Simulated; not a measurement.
# Ti15GeO24 (charge +1): single-point calculation (part 1 of 3)

The run: single-point calculation of Ti15GeO24 (defect cell, 40 atoms in the cell, total charge +1). Method and program: DFT PBE, scalar-relativistic, plane waves, PAW, spin-polarised.

The structure derives from a Materials Project entry.

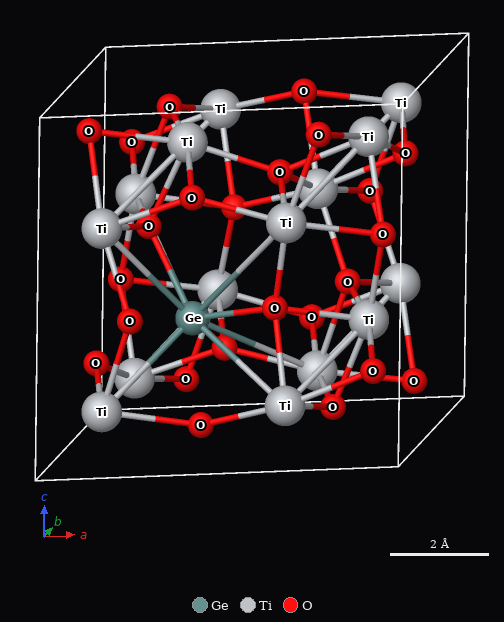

Fig. 1: The input geometry (ball-and-stick view of the cell of the calculation, seen slightly off an axis).

Results in brief:

| quantity | value |
| --- | --- |
| outcome | converged |
| electrons treated | 337 |
| free energy | −55473.2578 eV |
| Fermi energy | 13.292 eV |
| gap on the k-point mesh | none (metallic) |
| net moment of the cell | 0.07 μB |
| integrated absolute moment | 0.16 μB |
| largest force (length of the vector) | 0.170 eV/Å |
| hardware | 4 threads of Arm Neoverse N1, 98 GiB of memory available, shared host |
| wall time | 29 min (CPU time 1.8 h) |
| peak memory | 3 GiB |

Input:
```yaml
crystal:
  lattice:
    - [-5.106831, -2.94843, 4.592336]
    - [5.106831, -2.94843, 4.592336]
    - [0.0, 5.89686, 4.592336]
  atoms:
    - { symbol: Ge, position: [0.3626458033, 0.3632295921, 0.3631710151], spin: 0.2 }
    - { symbol: Ti, position: [0.8475421483, 0.845062928, 0.3466622544] }
    - { symbol: Ti, position: [0.8446359418, 0.3466335606, 0.8480325904] }
    - { symbol: Ti, position: [0.3462031497, 0.8480216317, 0.8451026759] }
    - { symbol: Ti, position: [0.1533564097, 0.1537269351, 0.1539080232], spin: 0.27 }
    - { symbol: Ti, position: [0.6553297551, 0.6566922292, 0.1500284482] }
    - { symbol: Ti, position: [0.6562412295, 0.1500599384, 0.6558040306] }
    - { symbol: Ti, position: [0.1495338507, 0.6558042059, 0.6567511831] }
    - { symbol: Ti, position: [0.6591899177, 0.1482588676, 0.1521743549] }
    - { symbol: Ti, position: [0.1516417409, 0.6596288926, 0.1482844872] }
    - { symbol: Ti, position: [0.1477952076, 0.152108322, 0.6597275069] }
    - { symbol: Ti, position: [0.6519333461, 0.6524151008, 0.6524064602] }
    - { symbol: Ti, position: [0.8515537234, 0.3467952688, 0.343650148], spin: 0.06 }
    - { symbol: Ti, position: [0.3431477578, 0.8520387398, 0.3468158695], spin: 0.06 }
    - { symbol: Ti, position: [0.3463075756, 0.3436267863, 0.8520648628], spin: 0.06 }
    - { symbol: Ti, position: [0.8442634429, 0.8447702105, 0.8447316067] }
    - { symbol: O, position: [0.0905083511, 0.4119875392, 0.2396093887], spin: 0.2 }
    - { symbol: O, position: [0.5943647265, 0.9052820617, 0.2513743846] }
    - { symbol: O, position: [0.5916497091, 0.4047581322, 0.7486353384] }
    - { symbol: O, position: [0.0926921943, 0.906406167, 0.7533329888] }
    - { symbol: O, position: [0.239055303, 0.0909717182, 0.4120408017], spin: 0.2 }
    - { symbol: O, position: [0.748117257, 0.5921291601, 0.4047207711] }
    - { symbol: O, position: [0.7527668504, 0.0931414557, 0.9064550997] }
    - { symbol: O, position: [0.2508963977, 0.5948431067, 0.9053078987] }
    - { symbol: O, position: [0.4115123333, 0.239557315, 0.0909902726], spin: 0.2 }
    - { symbol: O, position: [0.9059595297, 0.7532568364, 0.0931291462] }
    - { symbol: O, position: [0.904818851, 0.2513403293, 0.5948741109] }
    - { symbol: O, position: [0.4042575284, 0.7485635217, 0.5921707429] }
    - { symbol: O, position: [0.9108912401, 0.0928159199, 0.2491805642] }
    - { symbol: O, position: [0.4070628903, 0.6135481067, 0.2312182657], spin: 0.2 }
    - { symbol: O, position: [0.4059449979, 0.0954652781, 0.7458457058] }
    - { symbol: O, position: [0.9028182947, 0.5936088484, 0.7517852597] }
    - { symbol: O, position: [0.7453689104, 0.4063880843, 0.0954759868] }
    - { symbol: O, position: [0.2487572527, 0.9113009585, 0.0928638932] }
    - { symbol: O, position: [0.2307257215, 0.4075201561, 0.6136433441], spin: 0.2 }
    - { symbol: O, position: [0.7512373178, 0.9033187315, 0.5936171084] }
    - { symbol: O, position: [0.6131260999, 0.231234956, 0.4075229489], spin: 0.2 }
    - { symbol: O, position: [0.0949979478, 0.7457875363, 0.4064109191] }
    - { symbol: O, position: [0.0923534365, 0.2491979032, 0.9114511991] }
    - { symbol: O, position: [0.5931494073, 0.7517234968, 0.9033211036] }
magnetization:
  spin_polarized: true
total_charge: 1
basis:
  ecutwfc: 420
  fft_grid_basis: typed
kpoints:
  mp_grid: { grid: [3, 3, 3] }
hamiltonian:
  xc: pbe
  pseudopotentials: { kind: paw }
scf:
  occupations: { method: gaussian, width: 0.05 }
output:
  forces: true
  stress: false
  eigenvalues: true
  bader: true
  write_density: true
  volumetric_format: npy
  populations: true
```

Run as:
```bash
dft run input.yaml --threads 4 --pin off --max-ram 10240MiB --backend cpu --events-out ev --progress --plain --runs-dir out
```

Output:
```
Engine: dft, aarch64-unknown-linux-gnu
Pseudopotentials: kind: paw
Pseudopotential: Ge, paw, valence charge 14, recommended cutoff 420 eV (normal), Ge.paw
Pseudopotential: Ti, paw, valence charge 12, recommended cutoff 420 eV (normal), Ti.paw
Pseudopotential: O, paw, valence charge 6, recommended cutoff 420 eV (normal), O.paw
Functional definition: PBE
  parameter kappa = 0.804
  parameter beta = 0.06672455060314922
  exchange = pbe_x(kappa = kappa, mu = beta*pi^2/3)
  correlation = pbe_c(beta = beta)
Crystal: 40 atoms, lattice volume = 414.885 Å³
Basis set: ecut = 420 eV, 8121 PW (Γ), exchange–correlation on 100×100×100 points (8 copies of the dense FFT grid, shifted against one another)
Bands: 210, of which v1, the nominal top of the filled ones, is band 169 counted from 1 (168 counted from 0)
Symmetry: 1 space group operations
Space group: P1 (ITA 1), of the structure as read, at distance tolerance 7.5e-5 Å
Magnetic group: BNS 1.1 (UNI 1), of the structure as read, at distance tolerance 7.5e-5 Å
k-points: 14 of 27 (time reversal used)
Non-local potential: Ge, projectors of the file, l = 0: 2, l = 1: 2, l = 2: 3, l = 3: 1
Non-local potential: Ti, projectors of the file, l = 0: 3, l = 1: 2, l = 2: 3, l = 3: 1
Non-local potential: O, projectors of the file, l = 0: 2, l = 1: 2, l = 2: 1
PAW form: soft (Blöchl's): semilocal exchange-correlation on the pseudo side does not see the compensation charge
PAW one-centre angular grid: Ge, 590 points (default); XC on 64 Gauss nodes
PAW one-centre angular grid: Ti, 590 points (default); XC on 64 Gauss nodes
PAW one-centre angular grid: O, 110 points (default); XC on 64 Gauss nodes
Initial density: superposition of atomic densities (chi_scale 0.1, normalization cell, long waves kept (reshape's long-wave potential 0.08 eV rms))
Starting moments: Σ|m| = 1.85 μB on 11 of 40 sites
Initial wavefunctions: pseudopotential atomic-orbital guess
Functional: x = pbe(κ = 0.804, μ = 0.2195149727645171), c = pbe(β = 0.06672455060314922)
SCF iter   1: F=—  HF=-55473.358452 eV  |F-HF|=—  |Δ(HF+E_count)|=         —  Δρ=4.57e-2 (↑4.57e-2 ↓4.10e-2)  dr2=6.34e1  dr2_m=1.88e-1  M=0.181 μB ∫|m|=0.315 μB  β_m=0.30  ethr=3.10e-3  ⟨swp⟩=5.0  Hψ=21448  notcnv=0  defer=2
Mixer restart at iter 1: flushing history
preconditioner: auto → Kerker (q_TF=auto, 2.635 Å⁻¹)  [metal: Δε(μ)=0.015 eV  Ē_g=10.074 eV  σ=0.050 eV  W_gap=0.17  n_scr=134 (ndim 8)  ℏωp=26.9 eV  f_vac=0.000  D(μ)=23.12/eV (n_scr^D=226)]
spin=Collinear: Kerker preconditioning applied to the charge; magnetization (m = ρ↑ − ρ↓) channel mixes plain (no charge-response kernel on spin).
SCF iter   2: F=—  HF=-55466.612168 eV  |F-HF|=—  |Δ(HF+E_count)|=    6.75e0  Δρ=2.48e-2 (↑2.48e-2 ↓2.44e-2)  dr2=1.74e1  dr2_m=1.09e-1  M=0.030 μB ∫|m|=0.216 μB  β_m=0.40  ethr=3.10e-3  ⟨swp⟩=2.0  Hψ=7336  notcnv=0  defer=784
preconditioner: auto → Resta (q_TF=auto, 2.635 Å⁻¹)  ε∞=7.5  [insulator: Δε(μ)=0.075 eV  Ē_g=10.502 eV  σ=0.050 eV  W_gap=0.62  n_scr=134 (ndim 8)  ℏωp=26.9 eV  f_vac=0.000  D(μ)=6.68/eV (n_scr^D=32)  ε∞_Penn≈7.5]
spin=Collinear: Resta preconditioning applied to the charge; magnetization (m = ρ↑ − ρ↓) channel mixes plain (no charge-response kernel on spin).
SCF iter   3: F=—  HF=-55469.682822 eV  |F-HF|=—  |Δ(HF+E_count)|=    3.07e0  Δρ=2.29e-2 (↑2.15e-2 ↓2.29e-2)  dr2=1.51e1  dr2_m=2.88e-2  M=0.062 μB ∫|m|=0.162 μB  β_m=0.40  ethr=3.10e-3  ⟨swp⟩=2.0  Hψ=8256  notcnv=0  defer=791
SCF iter   4: F=—  HF=-55472.035769 eV  |F-HF|=—  |Δ(HF+E_count)|=    2.35e0  Δρ=1.27e-2 (↑1.17e-2 ↓1.27e-2)  dr2=3.38e0  dr2_m=8.86e-3  M=0.031 μB ∫|m|=0.122 μB  β_m=0.44  ethr=3.10e-3  ⟨swp⟩=2.0  Hψ=7066  notcnv=0  defer=848
SCF iter   5: F=—  HF=-55473.327582 eV  |F-HF|=—  |Δ(HF+E_count)|=    1.29e0  Δρ=8.92e-3 (↑8.92e-3 ↓8.87e-3)  dr2=2.52e0  dr2_m=9.19e-4  M=0.036 μB ∫|m|=0.090 μB  β_m=0.40  ethr=1.00e-3  ⟨swp⟩=2.0  Hψ=8421  notcnv=0  defer=851
SCF iter   6: F=—  HF=-55473.216291 eV  |F-HF|=—  |Δ(HF+E_count)|=   1.11e-1  Δρ=4.57e-3 (↑4.57e-3 ↓4.50e-3)  dr2=4.79e-1  dr2_m=9.29e-5  M=0.031 μB ∫|m|=0.078 μB  β_m=0.43  ethr=7.49e-4  ⟨swp⟩=2.0  Hψ=6193  notcnv=0  defer=851
SCF iter   7: F=—  HF=-55473.204515 eV  |F-HF|=—  |Δ(HF+E_count)|=   1.18e-2  Δρ=2.09e-3 (↑2.09e-3 ↓2.05e-3)  dr2=8.21e-2  dr2_m=1.68e-5  M=0.029 μB ∫|m|=0.070 μB  β_m=0.55  ethr=1.42e-4  ⟨swp⟩=2.0  Hψ=6247  notcnv=0  defer=851
SCF iter   8: F=—  HF=-55473.248066 eV  |F-HF|=—  |Δ(HF+E_count)|=   4.36e-2  Δρ=1.46e-3 (↑1.45e-3 ↓1.46e-3)  dr2=6.12e-2  dr2_m=1.55e-5  M=0.029 μB ∫|m|=0.067 μB  β_m=0.50  ethr=2.44e-5  ⟨swp⟩=2.0  Hψ=11242  notcnv=0  defer=870
SCF iter   9: F=—  HF=-55473.252687 eV  |F-HF|=—  |Δ(HF+E_count)|=   4.62e-3  Δρ=9.80e-4 (↑9.68e-4 ↓9.80e-4)  dr2=3.19e-2  dr2_m=1.61e-5  M=0.029 μB ∫|m|=0.067 μB  β_m=0.47  ethr=1.82e-5  ⟨swp⟩=1.9  Hψ=6554  notcnv=0  defer=876
SCF iter  10: F=—  HF=-55473.254593 eV  |F-HF|=—  |Δ(HF+E_count)|=   1.91e-3  Δρ=3.53e-4 (↑3.30e-4 ↓3.53e-4)  dr2=2.53e-3  dr2_m=1.12e-5  M=0.029 μB ∫|m|=0.067 μB  β_m=0.71  ethr=9.47e-6  ⟨swp⟩=1.2  Hψ=5926  notcnv=0  defer=873
SCF iter  11: F=—  HF=-55473.257975 eV  |F-HF|=—  |Δ(HF+E_count)|=   3.38e-3  Δρ=4.18e-4 (↑4.18e-4 ↓4.16e-4)  dr2=5.31e-3  dr2_m=1.36e-6  M=0.031 μB ∫|m|=0.069 μB  β_m=0.71  ethr=7.50e-7  ⟨swp⟩=2.0  Hψ=8169  notcnv=0  defer=893
SCF iter  12: F=—  HF=-55473.257987 eV  |F-HF|=—  |Δ(HF+E_count)|=   1.13e-5  Δρ=3.98e-4 (↑3.98e-4 ↓3.95e-4)  dr2=4.80e-3  dr2_m=1.60e-6  M=0.032 μB ∫|m|=0.069 μB  β_m=0.53  ethr=7.50e-7  ⟨swp⟩=2.0  Hψ=9033  notcnv=0  defer=893
SCF iter  13: F=—  HF=-55473.257757 eV  |F-HF|=—  |Δ(HF+E_count)|=   2.29e-4  Δρ=1.38e-4 (↑1.38e-4 ↓1.38e-4)  dr2=5.74e-4  dr2_m=7.56e-7  M=0.032 μB ∫|m|=0.070 μB  β_m=0.61  ethr=7.50e-7  ⟨swp⟩=1.3  Hψ=5888  notcnv=0  defer=893
SCF iter  14: F=—  HF=-55473.257776 eV  |F-HF|=—  |Δ(HF+E_count)|=   1.90e-5  Δρ=4.85e-5 (↑4.85e-5 ↓4.65e-5)  dr2=5.56e-5  dr2_m=5.16e-7  M=0.033 μB ∫|m|=0.072 μB  β_m=0.60  ethr=1.70e-7  ⟨swp⟩=1.9  Hψ=5999  notcnv=0  defer=900
SCF iter  15: F=—  HF=-55473.257792 eV  |F-HF|=—  |Δ(HF+E_count)|=   1.62e-5  Δρ=3.86e-5 (↑3.34e-5 ↓3.86e-5)  dr2=3.93e-5  dr2_m=4.75e-7  M=0.033 μB ∫|m|=0.073 μB  β_m=0.53  ethr=1.65e-8  ⟨swp⟩=2.0  Hψ=7474  notcnv=0  defer=897
SCF iter  16: F=—  HF=-55473.257794 eV  |F-HF|=—  |Δ(HF+E_count)|=   1.64e-6  Δρ=1.89e-5 (↑1.63e-5 ↓1.89e-5)  dr2=3.91e-6  dr2_m=5.31e-7  M=0.034 μB ∫|m|=0.074 μB  β_m=0.58  ethr=1.17e-8  ⟨swp⟩=1.1  Hψ=5884  notcnv=0  defer=892
SCF iter  17: F=—  HF=-55473.257795 eV  |F-HF|=—  |Δ(HF+E_count)|=   1.34e-6  Δρ=2.17e-5 (↑2.17e-5 ↓1.98e-5)  dr2=8.37e-6  dr2_m=6.18e-7  M=0.035 μB ∫|m|=0.076 μB  β_m=0.58  ethr=1.16e-9  ⟨swp⟩=2.0  Hψ=8084  notcnv=0  defer=897
SCF iter  18: F=—  HF=-55473.257796 eV  |F-HF|=—  |Δ(HF+E_count)|=   3.85e-7  Δρ=2.00e-5 (↑2.00e-5 ↓1.93e-5)  dr2=6.92e-6  dr2_m=6.20e-7  M=0.035 μB ∫|m|=0.077 μB  β_m=0.51  ethr=1.16e-9  ⟨swp⟩=2.0  Hψ=8678  notcnv=0  defer=895
SCF iter  19: F=—  HF=-55473.257796 eV  |F-HF|=—  |Δ(HF+E_count)|=   1.30e-8  Δρ=1.47e-5 (↑1.37e-5 ↓1.47e-5)  dr2=1.45e-6  dr2_m=6.06e-7  M=0.036 μB ∫|m|=0.079 μB  β_m=0.59  ethr=1.16e-9  ⟨swp⟩=2.0  Hψ=8117  notcnv=0  defer=897
SCF iter  20: F=—  HF=-55473.257796 eV  |F-HF|=—  |Δ(HF+E_count)|=   3.32e-7  Δρ=1.44e-5 (↑1.44e-5 ↓1.41e-5)  dr2=1.37e-6  dr2_m=6.00e-7  M=0.037 μB ∫|m|=0.081 μB  β_m=0.79  ethr=4.29e-10  ⟨swp⟩=2.1  Hψ=9355  notcnv=0  defer=896
SCF iter  21: F=—  HF=-55473.257797 eV  |F-HF|=—  |Δ(HF+E_count)|=   6.06e-7  Δρ=1.74e-5 (↑1.74e-5 ↓1.67e-5)  dr2=3.91e-6  dr2_m=6.13e-7  M=0.038 μB ∫|m|=0.084 μB  β_m=0.90  ethr=4.05e-10  ⟨swp⟩=2.0  Hψ=10626  notcnv=0  defer=897
SCF iter  22: F=—  HF=-55473.257798 eV  |F-HF|=—  |Δ(HF+E_count)|=   7.74e-7  Δρ=1.70e-5 (↑1.70e-5 ↓1.43e-5)  dr2=1.44e-6  dr2_m=6.28e-7  M=0.041 μB ∫|m|=0.090 μB  β_m=0.95  ethr=4.05e-10  ⟨swp⟩=2.2  Hψ=10631  notcnv=0  defer=892
SCF iter  23: F=—  HF=-55473.257798 eV  |F-HF|=—  |Δ(HF+E_count)|=   9.91e-7  Δρ=1.78e-5 (↑1.78e-5 ↓1.56e-5)  dr2=3.29e-6  dr2_m=6.20e-7  M=0.043 μB ∫|m|=0.095 μB  β_m=0.97  ethr=4.05e-10  ⟨swp⟩=2.0  Hψ=10624  notcnv=0  defer=896
SCF iter  24: F=—  HF=-55473.257800 eV  |F-HF|=—  |Δ(HF+E_count)|=   1.96e-6  Δρ=2.48e-5 (↑2.13e-5 ↓2.48e-5)  dr2=1.36e-5  dr2_m=5.53e-7  M=0.046 μB ∫|m|=0.102 μB  β_m=0.47  ethr=4.05e-10  ⟨swp⟩=2.3  Hψ=10635  notcnv=0  defer=897  recentre
SCF iter  25: F=—  HF=-55473.257801 eV  |F-HF|=—  |Δ(HF+E_count)|=   2.36e-7  Δρ=1.60e-5 (↑1.60e-5 ↓1.07e-5)  dr2=1.80e-6  dr2_m=4.85e-7  M=0.049 μB ∫|m|=0.109 μB  β_m=0.78  ethr=4.05e-10  ⟨swp⟩=2.3  Hψ=10634  notcnv=0  defer=897
SCF iter  26: F=—  HF=-55473.257802 eV  |F-HF|=—  |Δ(HF+E_count)|=   1.20e-6  Δρ=1.31e-5 (↑1.24e-5 ↓1.31e-5)  dr2=1.90e-6  dr2_m=3.61e-7  M=0.052 μB ∫|m|=0.117 μB  β_m=0.37  ethr=4.05e-10  ⟨swp⟩=2.4  Hψ=10637  notcnv=0  defer=898
SCF iter  27: F=—  HF=-55473.257804 eV  |F-HF|=—  |Δ(HF+E_count)|=   1.81e-6  Δρ=1.04e-5 (↑1.04e-5 ↓7.56e-6)  dr2=1.56e-6  dr2_m=1.20e-7  M=0.060 μB ∫|m|=0.134 μB  β_m=0.22  ethr=4.05e-10  ⟨swp⟩=3.0  Hψ=10903  notcnv=0  defer=898
SCF iter  28: F=—  HF=-55473.257804 eV  |F-HF|=—  |Δ(HF+E_count)|=   5.40e-7  Δρ=6.35e-6 (↑4.15e-6 ↓6.35e-6)  dr2=4.21e-7  dr2_m=3.33e-8  M=0.068 μB ∫|m|=0.154 μB  β_m=0.48  ethr=4.05e-10  ⟨swp⟩=3.1  Hψ=11989  notcnv=0  defer=899
SCF iter  29: F=—  HF=-55473.257804 eV  |F-HF|=—  |Δ(HF+E_count)|=   8.30e-8  Δρ=3.04e-6 (↑3.04e-6 ↓2.73e-6)  dr2=1.25e-7  dr2_m=6.59e-9  M=0.066 μB ∫|m|=0.149 μB  β_m=0.58  ethr=1.25e-10  ⟨swp⟩=2.5  Hψ=10639  notcnv=0  defer=899
SCF iter  30: F=—  HF=-55473.257804 eV  |F-HF|=—  |Δ(HF+E_count)|=   3.66e-8  Δρ=2.82e-6 (↑2.36e-6 ↓2.82e-6)  dr2=1.87e-7  dr2_m=2.73e-9  M=0.066 μB ∫|m|=0.151 μB  β_m=0.55  ethr=3.70e-11  ⟨swp⟩=2.0  Hψ=10626  notcnv=0  defer=899
SCF iter  31: F=—  HF=-55473.257804 eV  |F-HF|=—  |Δ(HF+E_count)|=  8.73e-11  Δρ=1.34e-6 (↑1.30e-6 ↓1.34e-6)  dr2=3.70e-8  dr2_m=1.12e-9  M=0.067 μB ∫|m|=0.151 μB  β_m=0.55  ethr=2.97e-11  ⟨swp⟩=10.0  Hψ=26454  notcnv=0
SCF iter  32: F=—  HF=-55473.257804 eV  |F-HF|=—  |Δ(HF+E_count)|=  1.31e-10  Δρ=7.19e-7 (↑6.62e-7 ↓7.19e-7)  dr2=1.09e-8  dr2_m=4.39e-10  M=0.067 μB ∫|m|=0.151 μB  β_m=0.54  ethr=1.10e-11  ⟨swp⟩=2.0  Hψ=10714  notcnv=0
SCF iter  33: F=-55473.257804 eV  HF=-55473.257804 eV  |F-HF|=3.61e-9  |Δ(HF+E_count)|=  4.22e-10  Δρ=4.43e-7 (↑4.07e-7 ↓4.43e-7)  dr2=4.37e-9  dr2_m=1.87e-10  M=0.066 μB ∫|m|=0.151 μB  ethr=3.24e-12  ⟨swp⟩=2.5  Hψ=10798  notcnv=0
SCF 1 converged in 33 iterations: F = -55473.257804 eV  dr2 = 4.37e-9
  greatest PAW one-centre occupation: 0.999 electrons in one spin orbital (limit 2), on the Ti atom at site 4 (counted from 0), in its partial waves of l = 0
Starting moments: Σ|m| = 31.4 μB on 22 of 40 sites
```
